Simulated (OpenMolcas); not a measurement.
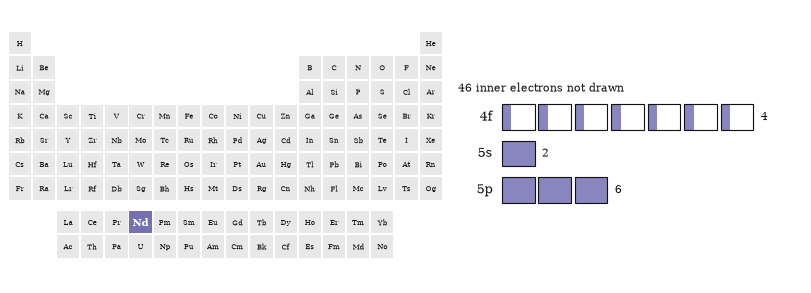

**Figure 1.** Left, the place of neodymium in the periodic table; right, the outer shells of the leading configuration of the lowest level: a box for each of the 2l + 1 orbitals, shaded by the share of the shell that is filled, with the electron count at the right.

# Run report: Nd²⁺, multiconfigurational calculation (part 1 of 2)

- system: Nd²⁺, among 6 point charges of −0.5 e at 2.21 Å, trigonal antiprism (D3d), axial distortion 1.06, whose field is part of the energies.
- method: state-averaged CASSCF, active space 4 electrons in the shell 4f, basis ANO-RCC-VTZP, DKH2 scalar Hamiltonian, spin-orbit coupling by RASSI with atomic mean-field integrals (OpenMolcas)

**Input file**
```
&GATEWAY
Coord
1

Nd 0.0 0.0 0.0
Basis=ANO-RCC-VTZP
Group=XYZ
NoMove
AngMom=0.0 0.0 0.0
AMFI
XField
3 Angstrom 0
0.000000 1.874590 1.170476 -0.500000
1.623442 -0.937295 1.170476 -0.500000
1.623442 0.937295 -1.170476 -0.500000
&SEWARD
&RASSCF
FileOrb=start.orb
Symmetry=1
Spin=5
nActEl=4 0 0
Inactive=15 12
Ras2=0 7
CIRoot=35 35 1
SDav=35
CIMx=300
Iter=120 100
PrWF=0.3
OrbListing=Nothing
MaxOrb=0
>>> COPY $Project.JobIph JOB001
&RASSCF
FileOrb=start.orb
Symmetry=1
Spin=3
nActEl=4 0 0
Inactive=15 12
Ras2=0 7
CIRoot=162 162 1
SDav=210
CIMx=300
Iter=120 100
PrWF=0.3
OrbListing=Nothing
MaxOrb=0
CIOnly
>>> COPY $Project.JobIph JOB002
&RASSCF
FileOrb=start.orb
Symmetry=1
Spin=1
nActEl=4 0 0
Inactive=15 12
Ras2=0 7
CIRoot=162 162 1
SDav=196
CIMx=300
Iter=120 100
PrWF=0.3
OrbListing=Nothing
MaxOrb=0
CIOnly
>>> COPY $Project.JobIph JOB003
&RASSI
NrOfJobIphs=3 32 106 31
1 2 3 4 5 6 7 8 9 10 11 12 13 14 15 16 17 18 19 20 21 22 23 24 25 26 27
28 29 30 31 32
1 2 3 4 5 6 7 8 9 10 11 12 13 14 15 16 17 18 19 20 21 22 23 24 25 26 27
28 29 30 31 32 33 34 35 36 37 38 39 40 41 42 43 44 45 46 47 48 49 50 51
52 53 54 55 56 57 58 59 60 61 62 63 64 65 66 67 68 69 70 71 72 73 74 75
76 77 78 79 80 81 82 83 84 85 86 87 88 89 90 91 92 93 94 95 96 97 98 99
100 101 102 103 104 105 106
1 2 3 4 5 6 7 8 9 10 11 12 13 14 15 16 17 18 19 20 21 22 23 24 25 26 27
28 29 30 31
IphNames
JOB001
JOB002
JOB003
EJob
SpinOrbit
DIPRint=1.0
SOCoupling=1000.0
Subsets=2
Property=9
'ANGMOM' 1 'ANGMOM' 2 'ANGMOM' 3 'MLTPL  1' 1 'MLTPL  1' 2 'MLTPL  1' 3
'AMFI' 1 'AMFI' 2 'AMFI' 3
SOProperty=3
'ANGMOM' 1 'ANGMOM' 2 'ANGMOM' 3
```

The file start.orb holds starting orbitals from an earlier step. A driver script formed the levels outside the program, from RASSI's spin-orbit matrix and the active-space energies, averaged over the components of each term or state.

Run as:
```bash
OMP_NUM_THREADS=1 MOLCAS_MEM=2252 MOLCAS_PROJECT=a pymolcas a.inp > a.log  # once for each step of the input, in one work folder
```

**The program's output (extracts)**
```
--- SEWARD ---
Basis set label: ND.ANO-RCC...8S7P5D3F2G1H.

      Electronic valence basis set:
      ------------------
      Associated Effective Charge  60.000000 au
      Associated Actual Charge     60.000000 au
      Nuclear Model: Point charge

      Shell  nPrim  nBasis  Cartesian Spherical Contaminant
         s      25       8        X
         p      22       7        X
         d      15       5                 X
         f      11       3                 X
         g       4       2                 X
         h       2       1                 X
                  Relativistic Douglas-Kroll-Hess integrals:
                    - DKH order of Hamiltonian: 2
                    - DKH order of Properties : 0
                  Atomic mean-field integrals
--- RASSCF ---
Wave function specifications:
      -----------------------------

      Number of closed shell electrons          54
      Number of electrons in active shells       4
      Max number of holes in RAS1 space          0
      Max nr of electrons in RAS3 space          0
      Number of inactive orbitals               27
      Number of active orbitals                  7
      Number of secondary orbitals              70
      Spin quantum number                      2.0
      State symmetry                             1
Orbital specifications:
      -----------------------

      Symmetry species                           1   2
                                                ag  au
      Frozen orbitals                            0   0
      Inactive orbitals                         15  12
      Active orbitals                            0   7
      RAS1 orbitals                              0   0
      RAS2 orbitals                              0   7
      RAS3 orbitals                              0   0
      Secondary orbitals                        36  34
      Deleted orbitals                           0   0
      Number of basis functions                 51  53
      Number of CSFs                            35
      Number of root(s) required                35
      Iter CI   SX   CI       RASSCF       Energy    max ROT     max BLB   max BLB  Level Ln srch  Step   QN
          iter iter root      energy       change     param      element    value   shift minimum  type update
 Nr of preliminary CI iterations:   1
      Total energies have been shifted. Add                -9000.00 au
        1   1   13    0  -616.83536935    0.00E+00   3.98E-02   15  18 1 -6.86E-02*  0.78   0.00    SX    NO
        2   1   12    0  -616.84561529   -1.02E-02* -6.75E-03   12  26 1 -3.09E-02*  0.68   0.00    SX    NO
        3   1   12    0  -616.84721534   -1.60E-03* -7.13E-03    9  18 1  1.10E-02*  0.71   0.00    SX    NO
        4   1   10    0  -616.84755673   -3.41E-04* -1.85E-03   12  26 1 -6.19E-03*  0.70   0.00    SX    NO
        5   1   10    0  -616.84763136   -7.46E-05* -1.03E-03   14  28 1  2.51E-03*  0.70   0.74    QN   YES
        6   1    8    0  -616.84765138   -2.00E-05*  6.37E-04   11  21 2  5.87E-04*  0.70   1.20    QN   YES
        7   1    8    0  -616.84765347   -2.10E-06*  3.31E-04   11  21 2  2.46E-04*  0.70   1.32    QN   YES
        8   1    7    0  -616.84765372   -2.47E-07*  6.12E-05   15  16 1 -2.97E-05   0.70   1.10    QN   YES
        9   1    6    0  -616.84765373   -9.12E-09  -2.44E-05   15  16 1 -2.02E-05   0.70   1.31    QN   YES
      Convergence after  9 iterations
       10   1    6    0  -616.84765373   -1.26E-09  -2.44E-05   11  24 2  4.88E-06   0.70   1.31    QN   YES
      Natural orbitals and occupation numbers for root  1
      sym 2:   0.301104   0.301105   0.704401   0.964622   0.704401   0.509888   0.514478
      Natural orbitals and occupation numbers for root  2
      sym 2:   0.328959   0.328958   0.671041   1.000000   0.671042   0.533383   0.466617
      Natural orbitals and occupation numbers for root  3
      sym 2:   0.450032   0.498720   0.877300   0.210759   0.872674   0.512617   0.577898
::    RASSCF root number  1 Total energy:  -9616.90891815
::    RASSCF root number  2 Total energy:  -9616.90886756
::    RASSCF root number  3 Total energy:  -9616.90866169
::    RASSCF root number  4 Total energy:  -9616.90866169
::    RASSCF root number  5 Total energy:  -9616.90850577
::    RASSCF root number  6 Total energy:  -9616.90849558
::    RASSCF root number  7 Total energy:  -9616.90849558
::    RASSCF root number  8 Total energy:  -9616.90741967
::    RASSCF root number  9 Total energy:  -9616.90741967
::    RASSCF root number 10 Total energy:  -9616.90737610
::    RASSCF root number 11 Total energy:  -9616.90737610
::    RASSCF root number 12 Total energy:  -9616.90733108
::    RASSCF root number 13 Total energy:  -9616.90728429
::    RASSCF root number 14 Total energy:  -9616.84888251
::    RASSCF root number 15 Total energy:  -9616.84819184
::    RASSCF root number 16 Total energy:  -9616.84819184
::    RASSCF root number 17 Total energy:  -9616.84777756
::    RASSCF root number 18 Total energy:  -9616.84754881
::    RASSCF root number 19 Total energy:  -9616.84709524
::    RASSCF root number 20 Total energy:  -9616.84709524
::    RASSCF root number 21 Total energy:  -9616.84671653
::    RASSCF root number 22 Total energy:  -9616.81454205
::    RASSCF root number 23 Total energy:  -9616.81385845
::    RASSCF root number 24 Total energy:  -9616.81385845
::    RASSCF root number 25 Total energy:  -9616.81367715
::    RASSCF root number 26 Total energy:  -9616.81314848
::    RASSCF root number 27 Total energy:  -9616.81314848
::    RASSCF root number 28 Total energy:  -9616.81194210
::    RASSCF root number 29 Total energy:  -9616.81187510
::    RASSCF root number 30 Total energy:  -9616.81187510
--- RASSCF ---
Wave function specifications:
      -----------------------------

      Number of closed shell electrons          54
      Number of electrons in active shells       4
      Max number of holes in RAS1 space          0
      Max nr of electrons in RAS3 space          0
      Number of inactive orbitals               27
      Number of active orbitals                  7
      Number of secondary orbitals              70
      Spin quantum number                      1.0
      State symmetry                             1
Orbital specifications:
      -----------------------

      Symmetry species                           1   2
                                                ag  au
      Frozen orbitals                            0   0
      Inactive orbitals                         15  12
      Active orbitals                            0   7
      RAS1 orbitals                              0   0
      RAS2 orbitals                              0   7
      RAS3 orbitals                              0   0
      Secondary orbitals                        36  34
      Deleted orbitals                           0   0
      Number of basis functions                 51  53
      Number of CSFs                           210
      Number of root(s) required               162
      Iter CI   SX   CI       RASSCF       Energy    max ROT     max BLB   max BLB  Level Ln srch  Step   QN
          iter iter root      energy       change     param      element    value   shift minimum  type update
 Nr of preliminary CI iterations:   1
        1   1    0    0 -9616.76611336    0.00E+00   0.00E+00   17  33 2 -7.54E-03*  0.00   0.00    SX    NO
      Natural orbitals and occupation numbers for root  1
      sym 2:   0.526674   0.552294   0.587739   0.552294   0.587739   0.596137   0.597124
      Natural orbitals and occupation numbers for root  2
      sym 2:   0.528902   0.606867   0.610284   0.542942   0.572980   0.590771   0.547254
      Natural orbitals and occupation numbers for root  3
      sym 2:   0.531713   0.526702   0.608338   0.562146   0.601909   0.589305   0.579888
::    RASSCF root number  1 Total energy:  -9616.83692306
::    RASSCF root number  2 Total energy:  -9616.83691422
::    RASSCF root number  3 Total energy:  -9616.83691422
::    RASSCF root number  4 Total energy:  -9616.83687456
::    RASSCF root number  5 Total energy:  -9616.83687456
::    RASSCF root number  6 Total energy:  -9616.83683986
::    RASSCF root number  7 Total energy:  -9616.83661076
::    RASSCF root number  8 Total energy:  -9616.83654746
::    RASSCF root number  9 Total energy:  -9616.83654746
::    RASSCF root number 10 Total energy:  -9616.83650266
::    RASSCF root number 11 Total energy:  -9616.83650266
::    RASSCF root number 12 Total energy:  -9616.83648212
::    RASSCF root number 13 Total energy:  -9616.83645640
::    RASSCF root number 14 Total energy:  -9616.83630377
::    RASSCF root number 15 Total energy:  -9616.83630377
::    RASSCF root number 16 Total energy:  -9616.81814275
::    RASSCF root number 17 Total energy:  -9616.81814275
::    RASSCF root number 18 Total energy:  -9616.81749699
::    RASSCF root number 19 Total energy:  -9616.81749699
::    RASSCF root number 20 Total energy:  -9616.81747524
::    RASSCF root number 21 Total energy:  -9616.81611287
::    RASSCF root number 22 Total energy:  -9616.81607521
::    RASSCF root number 23 Total energy:  -9616.81607521
::    RASSCF root number 24 Total energy:  -9616.81563518
::    RASSCF root number 25 Total energy:  -9616.81563518
::    RASSCF root number 26 Total energy:  -9616.81541700
::    RASSCF root number 27 Total energy:  -9616.81012892
::    RASSCF root number 28 Total energy:  -9616.81012892
::    RASSCF root number 29 Total energy:  -9616.80992865
::    RASSCF root number 30 Total energy:  -9616.80968774
--- RASSCF ---
Wave function specifications:
      -----------------------------

      Number of closed shell electrons          54
      Number of electrons in active shells       4
      Max number of holes in RAS1 space          0
      Max nr of electrons in RAS3 space          0
      Number of inactive orbitals               27
      Number of active orbitals                  7
      Number of secondary orbitals              70
      Spin quantum number                      0.0
      State symmetry                             1
Orbital specifications:
      -----------------------

      Symmetry species                           1   2
                                                ag  au
      Frozen orbitals                            0   0
      Inactive orbitals                         15  12
      Active orbitals                            0   7
      RAS1 orbitals                              0   0
      RAS2 orbitals                              0   7
      RAS3 orbitals                              0   0
      Secondary orbitals                        36  34
      Deleted orbitals                           0   0
      Number of basis functions                 51  53
      Number of CSFs                           196
      Number of root(s) required               162
      Iter CI   SX   CI       RASSCF       Energy    max ROT     max BLB   max BLB  Level Ln srch  Step   QN
          iter iter root      energy       change     param      element    value   shift minimum  type update
 Nr of preliminary CI iterations:   1
        1   1    0    0 -9616.70550622    0.00E+00   0.00E+00   17  33 2 -1.32E-02*  0.00   0.00    SX    NO
      Natural orbitals and occupation numbers for root  1
      sym 2:   0.167714   0.401679   0.802407   0.489474   0.802408   0.489471   0.846845
      Natural orbitals and occupation numbers for root  2
      sym 2:   0.186529   0.418951   0.758446   0.776340   0.811227   0.630742   0.417765
      Natural orbitals and occupation numbers for root  3
      sym 2:   0.181444   0.627702   0.666511   0.305901   0.832157   0.676012   0.710274
::    RASSCF root number  1 Total energy:  -9616.79350435
::    RASSCF root number  2 Total energy:  -9616.79346078
::    RASSCF root number  3 Total energy:  -9616.79346078
::    RASSCF root number  4 Total energy:  -9616.79339999
::    RASSCF root number  5 Total energy:  -9616.79339999
::    RASSCF root number  6 Total energy:  -9616.79339001
::    RASSCF root number  7 Total energy:  -9616.79318063
::    RASSCF root number  8 Total energy:  -9616.79313104
::    RASSCF root number  9 Total energy:  -9616.79313104
::    RASSCF root number 10 Total energy:  -9616.79289501
::    RASSCF root number 11 Total energy:  -9616.79289501
::    RASSCF root number 12 Total energy:  -9616.79248578
::    RASSCF root number 13 Total energy:  -9616.79246454
::    RASSCF root number 14 Total energy:  -9616.79224600
::    RASSCF root number 15 Total energy:  -9616.79224600
::    RASSCF root number 16 Total energy:  -9616.79211540
::    RASSCF root number 17 Total energy:  -9616.79211540
::    RASSCF root number 18 Total energy:  -9616.78011627
::    RASSCF root number 19 Total energy:  -9616.78011627
::    RASSCF root number 20 Total energy:  -9616.77977259
::    RASSCF root number 21 Total energy:  -9616.77977259
::    RASSCF root number 22 Total energy:  -9616.77955540
::    RASSCF root number 23 Total energy:  -9616.77190739
::    RASSCF root number 24 Total energy:  -9616.77190739
::    RASSCF root number 25 Total energy:  -9616.77129433
::    RASSCF root number 26 Total energy:  -9616.76947843
::    RASSCF root number 27 Total energy:  -9616.76947843
::    RASSCF root number 28 Total energy:  -9616.76904970
::    RASSCF root number 29 Total energy:  -9616.76855232
::    RASSCF root number 30 Total energy:  -9616.76855232
```

(Continued in part 2.) Outcome of the run: converged.

The OpenMolcas run behind this took 77 s (wall time) on one thread (processor not recorded).
